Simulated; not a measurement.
# Which axis? Three views of YAlCu

YAlCu (space group P6̄2m, No. 189); a = 6.884 Å and c = 3.900 Å. Cell and atoms were relaxed with PBEsol with D3(BJ) dispersion.

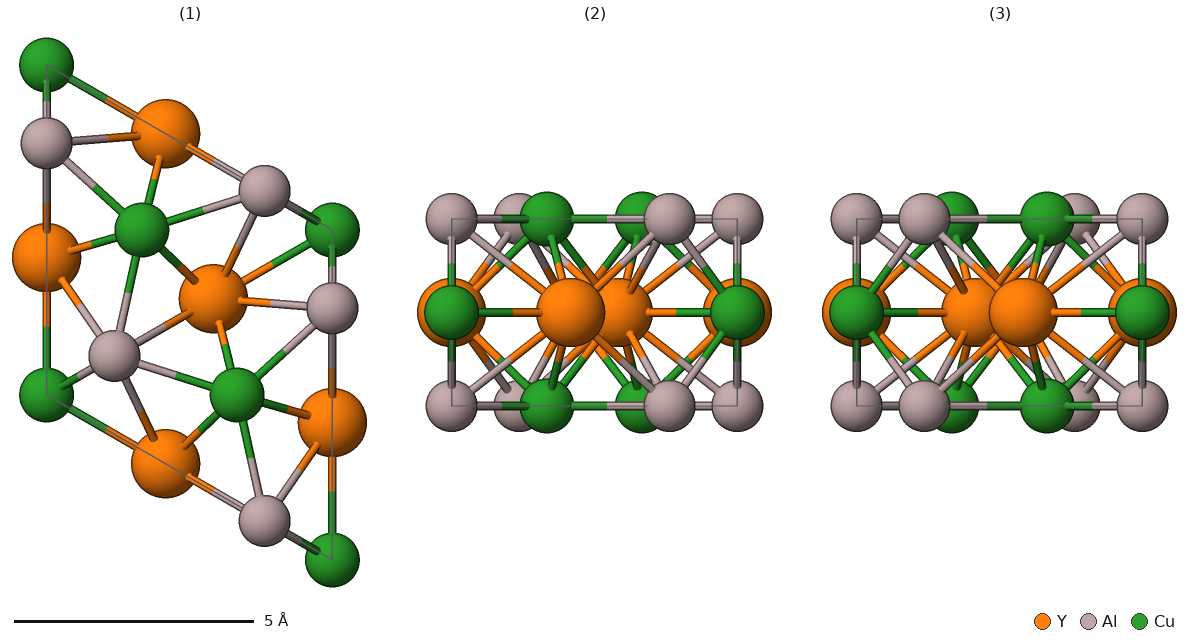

**Which panel looks down c?** Panel (1). Down c the outline of a hexagonal cell is a rhombus with angles of 60° and 120°, 6.88 Å on a side. The other two show rectangles of 5.96 by 3.90 Å, since a and b make an angle of 120° and so one of them is seen foreshortened.

Atoms that lie behind one another merge in such a view: the 23 balls drawn show at 16 places down a, 16 places down b and 16 places down c.

The run (cell relaxation, PBEsol+D3(BJ), YAlCu, 9 atoms, k-mesh 6×6×8, cutoff 420 eV) took 72 s on 4 threads of Arm Neoverse V2, shared host.
